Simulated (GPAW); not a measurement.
# LiBr (SMILES [Li][Br]), step by step

We compute a structure relaxation (BP86-D3(0)/dzp), then vibrational wavenumbers (BP86-D3(0)/dzp), then the excited states (TD-BP86/dzp) of LiBr. 

The calculation is run with GPAW 26.7.0.

4 further runs of the same task are left out: 3 that didn't finish, 1 set aside as unsound or not needed.

**Experimental background.**

Huber and Herzberg, Constants of Diatomic Molecules quotes, for the gas: bond length 2.17043 Å.

How close the calculation comes is told below.

## (1) Starting point

LiBr: 2 atoms, total charge 0, spin state singlet. As SMILES, `[Li][Br]`. All atoms were displaced at random from a relaxed shape. The run starts from this shape.

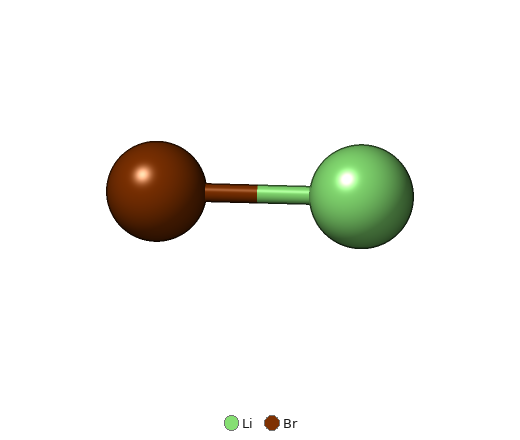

Viewed from a chosen angle; lithium green, bromine brown.

## (2) A structure relaxation at BP86-D3(0)/dzp (scalar-relativistic datasets) (run 1)

Contents of mol.py:

```python
import numpy as np
from ase import Atoms
from ase.calculators.mixing import SumCalculator
from ase.io import write
from ase.optimize import MDMin
from ase.units import Bohr
from dftd3.ase import DFTD3
from gpaw import GPAW, setup_paths
from gpaw.atom.configurations import parameters
from gpaw.atom.generator import Generator

# Set up the molecule
positions_bohr = np.array(
              [[ -1.759773,   0.533744,  -0.846881],
               [  1.808360,  -0.545177,   0.862581]])
system = Atoms(['Li', 'Br'], positions=positions_bohr * Bohr)
system.center(vacuum=5.5)

# No datasets are shipped for this functional: make them
for symbol in ['Br', 'Li']:
    Generator(symbol, xcname='GGA_X_B88+GGA_C_P86', scalarrel=True, nofiles=True, txt=None).run(**parameters[symbol])
setup_paths.insert(0, '.')

# DFT calculator
gpaw_calc = GPAW(mode='lcao',
                 xc='GGA_X_B88+GGA_C_P86',
                 maxiter=150,
                 symmetry='off',
                 h=0.18,
                 basis='dzp',
                 txt='-')
system.calc = SumCalculator([DFTD3(method='BP86', damping='d3zero'), gpaw_calc])

opt = MDMin(system, trajectory='mol.traj')
converged = opt.run(fmax=0.05, steps=100)
print('Converged:', converged)
print(f'Final energy: {system.get_potential_energy():.5f} eV')
print(f'r(Br1-Li0): {system.get_distance(1, 0):.4f} Ang')
write('relaxed.xyz', system)
```

Started as:

```
$ OMP_NUM_THREADS=1 python mol.py
```

Standard output:

```text
[...]
Number of symmetries: 1
[...]
  Number of IBZ points: 1
[...]
basis functions: 18
Spin-components: 1 (collinear spins)
Bands:           8
[...]
  Valence electrons: 8.0
[...]
  Grid points: [72 64 68]
  Charge: 0.0  # |e|
[...]
    cutoffs:
[...]
occupation numbers:
  # Zero width
[...]
xc functional:
  name: GGA_X_B88+GGA_C_P86 with 2 nearest neighbor stencil
[...]
|iter     |     time |      energy | eigst |  dens |
[...]
|iter:   1| 00:00:12 |   -4.823170 |      c|       |
[...]
Converged in 8 steps
[...]
dipole moment: (-1.282046, 0.388106, -0.614705)  # |e|*Ang
Fermi level: -3.006
[...]
Converged in 5 steps
[...]
|iter:   6| 00:00:42 |   -4.012109c|      c| -4.76c|
Converged in 6 steps
[...]
Energy contributions relative to reference atoms: (reference = -71124.075768)
Energy contributions:
  Kinetic:          12.585959
  Coulomb:          -9.995924
  Zero:             -0.007251
  External:          0.000000
  Xc:               -6.594894
  Entropy:           0.000000
  Spinorbit:         0.000000
  ----------------------------
  Free energy:      -4.012109
  Extrapolated:     -4.012109
dipole moment: (-1.311632, 0.397334, -0.628800)  # |e|*Ang
Fermi level: -2.997
Eigenvalues  # (at kpt = [0.000, 0.000, 0.000])
| band index |      eig [eV] | occ [0-2] |
|------------|---------------|-----------|
|          0 |       -16.762 |     2.000 |
|          1 |        -5.608 |     2.000 |
|          2 |        -4.817 |     2.000 |
|          3 |        -4.817 |     2.000 |
|          4 |        -1.178 |     0.000 |
|          5 |         2.929 |     0.000 |
|          6 |         2.929 |     0.000 |
|          7 |         4.935 |     0.000 |
Gap: 3.639 eV
Transition (v -> c):
[...]
Forces  # eV/Ang
|        x |        y |        z |
|----------|----------|----------|
|  0.02570 | -0.00599 |  0.01082 |  # Li   0
| -0.02459 |  0.00756 | -0.01452 |  # Br   1
Force computation time: 0.166  # s
MDMin:    2 hh:mm:ss       -4.014871        0.019599
Converged: True
Final energy: -4.01487 eV
r(Br1-Li0): 2.2084 Ang
```

Wall time 44 s (1 thread of Intel Xeon at 2.70GHz, shared host); peak memory 0.73 GiB.

The path in brief:

| step | energy from the first frame kept (eV) | largest force (eV/Å) |
| --- | --- | --- |
| 0 | 0.0000 | 0.2896 |
| 1 | -0.0027 | 0.1955 |
| 2 | -0.0050 | 0.0196 |

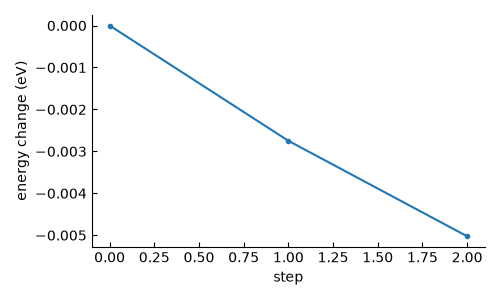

Energy along the run.

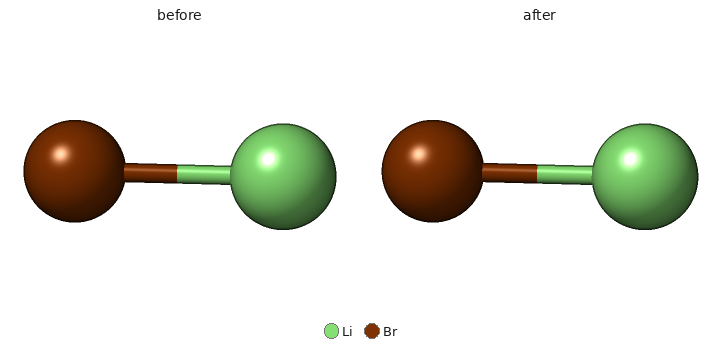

Before and after, at one scale.

After the run. Bond lengths: Li1–Br2 2.208 Å.

## (3) The harmonic vibrations at BP86-D3(0)/dzp (scalar-relativistic datasets, shape linear) (run 2)

Contents of relaxed.xyz:

```xyz
2
Lattice="12.88817466786079 0.0 0.0 0.0 11.57094040519875 0.0 0.0 0.0 11.904608332724885" Properties=species:S:1:pos:R:3:forces:R:3 energy=-4.014870797562296 pbc="F F F"
Li       5.48366623       6.07601855       5.49204530       0.01700111      -0.00335338       0.00664990
Br       7.40512113       5.49461300       6.41246906      -0.01589122       0.00492960      -0.01035714
```

Contents of gs_vib.py:

```python
from ase.calculators.mixing import SumCalculator
from ase.io import read
from ase.thermochemistry import IdealGasThermo
from ase.vibrations import Vibrations
from dftd3.ase import DFTD3
from gpaw import GPAW, setup_paths
from gpaw.atom.configurations import parameters
from gpaw.atom.generator import Generator

# Geometry
atoms = read("relaxed.xyz")

# Generate the setups first
for symbol in ["Br", "Li"]:
    Generator(symbol, xcname="GGA_X_B88+GGA_C_P86", scalarrel=True, nofiles=True, txt=None).run(**parameters[symbol])
setup_paths.insert(0, ".")

# Ground state
dft = GPAW(mode="lcao",
           basis="dzp",
           h=0.18,
           xc="GGA_X_B88+GGA_C_P86",
           convergence={"density": 1e-05},
           maxiter=150,
           symmetry="off",
           txt="gs.txt")
atoms.calc = SumCalculator([DFTD3(method="BP86", damping="d3zero"), dft])

energy = atoms.get_potential_energy()
vib = Vibrations(atoms, delta=0.015)
vib.run()
vib.summary()
freqs = vib.get_frequencies()
zpe = vib.get_zero_point_energy()

thermo = IdealGasThermo(vib_energies=vib.get_energies(), potentialenergy=energy, atoms=atoms, geometry="linear",
                        symmetrynumber=1, spin=0.0, ignore_imag_modes=True)
H = thermo.get_enthalpy(1000.0, verbose=False)
S = thermo.get_entropy(1000.0, 100000.0, verbose=False)
G = thermo.get_gibbs_energy(temperature=1000.0, pressure=100000.0)
```

Started as:

```
$ python3 -u gs_vib.py | tee gs_vib.out
```

Standard output:

```text
---------------------
  #    meV     cm^-1
---------------------
  0    2.7i     21.4i
  1    2.2      17.3
  2    2.6      20.9
  3    3.6      28.9
  4    3.9      31.1
  5   69.4     559.7
---------------------
Zero-point energy: 0.041 eV
Enthalpy components at T = 1000.00 K:
===============================
Enthalpy components at T = 1000.00 K:
===============================
E_pot                 -4.015 eV
E_ZPE                  0.035 eV
Cv_trans (0->T)        0.129 eV
Cv_rot (0->T)          0.086 eV
Cv_vib (0->T)          0.056 eV
-------------------------------
U                     -3.709 eV
===============================
(C_v -> C_p)           0.086 eV
-------------------------------
H                     -3.622 eV
===============================

Entropy components at T = 1000.00 K and P = 100000.0 Pa:
=================================================
{"":15s}{"S":13s}     {"T*S:13s}
S_trans (1 bar)    0.0019659 eV/K        1.966 eV
S_rot              0.0007030 eV/K        0.703 eV
S_elec             0.0000000 eV/K        0.000 eV
S_vib              0.0001071 eV/K        0.107 eV
S (1 bar -> P)    -0.0000000 eV/K       -0.000 eV
-------------------------------------------------
S                  0.0027761 eV/K        2.776 eV
=================================================

Free energy components at T = 1000.00 K and P = 100000.0 Pa:
=======================
    H         -3.622 eV
 -T*S         -2.776 eV
-----------------------
    G         -6.399 eV
=======================
```

gs.txt:

```text
__  _  _
 | _ |_)|_||  |
 |__||  | ||/\| - 26.7.0

units:  Angstrom and eV
cores:  1
OpenMP: False

Versions:
  Python: 3.12.14
  ASE:    3.29.0
  Numpy:  2.5.5
  Scipy:  1.18.1
  Libxc:  7.0.0

[... 3 lines left out ...]
  convergence={'density': 1e-05},
[... 152 lines left out ...]
Reference energy: -71124.075768  # eV
[... 78 lines left out ...]
|   |                                coordinates |     weight |
[... 42 lines left out ...]
- Maximum [total energy] change in last 3 cyles: 0.0005 eV / valence electron
[... 27 lines left out ...]
  Free energy:      -4.012205
[... 66 lines left out ...]
convergence criteria:
[... 16 lines left out ...]
Converged in 7 steps
[... 3 lines left out ...]
Energy contributions:
  Kinetic:          12.439396
  Coulomb:          -9.869302
  Zero:             -0.009017
  External:          0.000000
  Xc:               -6.572845
  Entropy:           0.000000
  Spinorbit:         0.000000
  ----------------------------
  Free energy:      -4.011768
  Extrapolated:     -4.011768

dipole moment: (-1.312712, 0.397661, -0.639576)  # |e|*Ang

Fermi level: -2.996
Eigenvalues  # (at kpt = [0.000, 0.000, 0.000])
| band index |      eig [eV] | occ [0-2] |
|------------|---------------|-----------|
|          0 |       -16.753 |     2.000 |
|          1 |        -5.603 |     2.000 |
|          2 |        -4.808 |     2.000 |
[... 4 lines of this table left out ...]
|          7 |         4.932 |     0.000 |

Gap: 3.624 eV
Transition (v -> c):
  (s=0, k=0, n=3, [0.00, 0.00, 0.00]) -> (s=0, k=0, n=4, [0.00, 0.00, 0.00])
No difference between direct/indirect transitions
vacuum-level: 0.000  # V

Forces  # eV/Ang
|        x |        y |        z |
|----------|----------|----------|
|  0.06552 | -0.01802 |  0.03038 |  # Li   0
| -0.06721 |  0.01941 | -0.03165 |  # Br   1

Force computation time: 0.142  # s

timing:  # [seconds]
  Total:  144.200  # ━━━━━━━━━━━━━━━━━━━━━━━━━━━━━━━━━━━━━━━━━━━━━━━━━━━━━━━━
  Init:    10.137  # ━━━━
  SCF:    114.076  # ━━━━━━━━━━━━━━━━━━━━━━━━━━━━━━━━━━━━━━━━━━━━╸
  Forces:   1.915  # ╸
  Move:    17.798  # ━━━━━━━
```

It took 2.5 min on 1 thread of Intel Xeon at 2.70GHz, shared host; peak memory 0.76 GiB.

## (4) The excited states at TD-BP86/dzp (scalar-relativistic datasets, kernel LDA, restrict {'jend': 11}) (run 3)

relaxed.xyz is that of step 3.

Contents of lr.py:

```python
from ase.io import read
from ase.units import Hartree
from gpaw import GPAW, setup_paths
from gpaw.atom.configurations import parameters
from gpaw.atom.generator import Generator
from gpaw.lrtddft import LrTDDFT

# Atomic positions
system = read('relaxed.xyz')

# PAW datasets for this functional
for symbol in ['Br', 'Li']:
    Generator(symbol, xcname='GGA_X_B88+GGA_C_P86', scalarrel=True, nofiles=True, txt=None).run(**parameters[symbol])
setup_paths.insert(0, '.')

# Ground state
calculator = GPAW(mode='lcao',
                  maxiter=150,
                  basis='dzp',
                  legacy_gpaw=True,
                  symmetry='off',
                  nbands='nao',
                  xc='GGA_X_B88+GGA_C_P86',
                  h=0.18,
                  txt='-')
system.calc = calculator
system.get_potential_energy()

# Linear-response TDDFT
lr = LrTDDFT(calculator, xc='LDA', restrict={'jend': 11}, txt='lr.txt')
lr.diagonalize()
energies = [x.get_energy() * Hartree for x in lr][:8]
strengths = [x.get_oscillator_strength()[0] for x in lr][:8]
for n, (e, f) in enumerate(zip(energies, strengths), 1):
    print(f'{n:3d} {e:8.3f} eV  f = {f:.4f}')
```

Started as:

```
$ python3 -u lr.py | tee lr.out
```

Standard output:

```text
[...]
    cutoffs:
[...]
  Total Charge: 0.000000
[...]
Number of atoms: 2
[...]
Number of bands in calculation: 18
Number of valence electrons: 8
[...]
iter:   1 hh:mm:ss    -4.844729        c
[...]
Converged after 9 iterations.
Dipole moment: (-1.311499, 0.397294, -0.628736) |e|*Ang
[...]
Fermi level: -2.99746
[...]
iter:   3 hh:mm:ss    -4.012109c       c      c
Converged after 3 iterations.
Dipole moment: (-1.311499, 0.397294, -0.628736) |e|*Ang
Energy contributions relative to reference atoms: (reference = -71124.075768)
Kinetic:        +12.596498
Potential:      -10.004294
External:        +0.000000
XC:              -6.595397
Entropy (-ST):   +0.000000
Local:           -0.008916
SIC:             +0.000000
--------------------------
Free energy:     -4.012109
Extrapolated:    -4.012109
 Band  Eigenvalues  Occupancy
    0    -16.76205    2.00000
    1     -5.60836    2.00000
    2     -4.81706    2.00000
    3     -4.81697    2.00000
    4     -1.17796    0.00000
    5      2.92873    0.00000
    6      2.92900    0.00000
    7      4.93539    0.00000
    8      6.47180    0.00000
    9     14.35918    0.00000
   10     14.35937    0.00000
   11     14.56628    0.00000
   12     19.17534    0.00000
   13     19.17585    0.00000
[...]
Fermi level: -2.99746
Gap: 3.639 eV
Transition (v -> c):
[...]
  3    4.573 eV  f = 0.0741
  4    7.716 eV  f = 0.0000
  5    7.716 eV  f = 0.0000
  6    7.746 eV  f = 0.0000
  7    8.456 eV  f = 0.2481
  8    8.738 eV  f = 0.1314
```

lr.txt:

```text
Kohn-Sham single transitions

KSS 32 transitions (restrict={'jend': 11})
KSS TRK sum 2.05407 (3.90294,0.902013,1.35725)
KSS polarisabilities(l=0-3) 2.05407, 20.841, 435.116, 15592.5

Linear response TDDFT calculation

[... 107 lines left out ...]
XC kss[21]
XC estimated time left 9s
XC kss[22]
XC estimated time left 7s
XC kss[23]
XC estimated time left 6s
XC kss[24]
XC estimated time left 5s
XC kss[25]
XC estimated time left 4s
XC kss[26]
XC estimated time left 3s
XC kss[27]
XC estimated time left 2s
XC kss[28]
XC estimated time left 2s
XC kss[29]
XC estimated time left 1s
XC kss[30]
XC estimated time left 1s
XC kss[31]
# diagonalize: 32 transitions original
# diagonalize: 32 transitions now
LrTDDFT digonalized:
  <LrTDDFTExcitation> om=3.63491[eV] |me|=0.183814 (-0.15,-0.95,-0.28)
  <LrTDDFTExcitation> om=3.63519[eV] |me|=0.183779 (0.47,0.18,-0.86)
  <LrTDDFTExcitation> om=4.57342[eV] |me|=0.333343 (0.87,-0.26,0.42)
[... 28 lines of this table left out ...]
  <LrTDDFTExcitation> om=32.5773[eV] |me|=0.03711 (-0.87,0.26,-0.42)
Timing:          incl.     excl.
---------------------------------------
diagonalize:     0.002     0.000   0.0% |
 build:          0.001     0.001   0.0% |
 clean:          0.000     0.000   0.0% |
 omega:          0.001     0.001   0.0% |
Other:         106.597   106.597 100.0% |---------------------------------------|
---------------------------------------
Total:                   106.599 100.0%

Memory usage: 713.83 MiB
```

It took 2 min on 1 thread of Intel Xeon at 2.70GHz, shared host; peak memory 0.7 GiB.

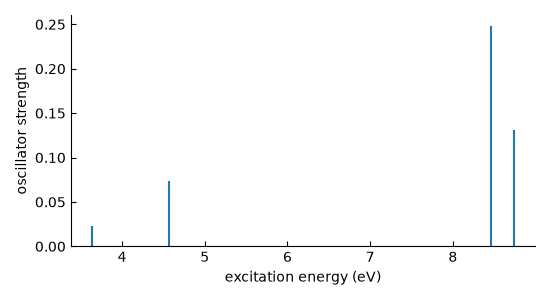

Vertical excitations as sticks.

The roots found:

| excited state | energy (eV) | strength |
| --- | --- | --- |
| 1 | 3.635 | 0.0225 |
| 2 | 3.635 | 0.0225 |
| 3 | 4.573 | 0.0741 |
| 4 | 7.716 | 0.0000 |
| 5 | 7.716 | 0.0000 |
| 6 | 7.746 | 0.0000 |
| 7 | 8.456 | 0.2481 |
| 8 | 8.738 | 0.1314 |

## (5) Summary of results

```
                                                                                    quantity             value
               run 1, BP86-D3(0)/dzp: energy as printed (from the program's reference atoms)        -4.0149 eV
                                                        run 1, BP86-D3(0)/dzp: dipole moment            7.24 D
                                                          run 1, BP86-D3(0)/dzp: HOMO energy          -4.82 eV
                                                          run 1, BP86-D3(0)/dzp: LUMO energy          -1.18 eV
                                                        run 1, BP86-D3(0)/dzp: HOMO–LUMO gap           3.64 eV
                                                          run 1, BP86-D3(0)/dzp: bond length           2.208 Å
                                                    run 1, BP86-D3(0)/dzp: dispersion energy      -0.27 kJ/mol
                                                  run 2, BP86-D3(0)/dzp: harmonic wavenumber          560 cm⁻¹
                                                    run 2, BP86-D3(0)/dzp: zero-point energy        3.3 kJ/mol
run 2, BP86-D3(0)/dzp: ideal-gas entropy at 1000 K and 100000 Pa (symmetry number 1 as used)  64.0 cal/(mol K)
                  run 3, TD-BP86/dzp: energy as printed (from the program's reference atoms)        -4.0121 eV
                 run 3, TD-BP86/dzp: dipole moment (of the density that the program reports)            7.24 D
                                   run 3, TD-BP86/dzp: HOMO energy (BP86 Kohn–Sham orbitals)          -4.82 eV
                                   run 3, TD-BP86/dzp: LUMO energy (BP86 Kohn–Sham orbitals)          -1.18 eV
                                 run 3, TD-BP86/dzp: HOMO–LUMO gap (BP86 Kohn–Sham orbitals)           3.64 eV
                                        run 3, TD-BP86/dzp: lowest singlet excitation energy           3.63 eV
```

What this shows: The optimisation (run 1, BP86-D3(0)/dzp) took 2 steps and changed the energy by -0.005 eV. At BP86-D3(0)/dzp: The measured bond length is 2.170 Å (Huber and Herzberg, Constants of Diatomic Molecules); the computed value is 0.038 Å (1.8 %) too high. The one mode (run 2, BP86-D3(0)/dzp) is real, so the shape is a minimum at this level. The brightest of the 8 transitions from the ground state lies at 8.46 eV (147 nm, f = 0.248); the lowest, at 3.63 eV, has f = 0.023. Roots above 4.8 eV lie over the negative of the HOMO energy, where those of Rydberg kind are poorly described; valence roots are less touched.
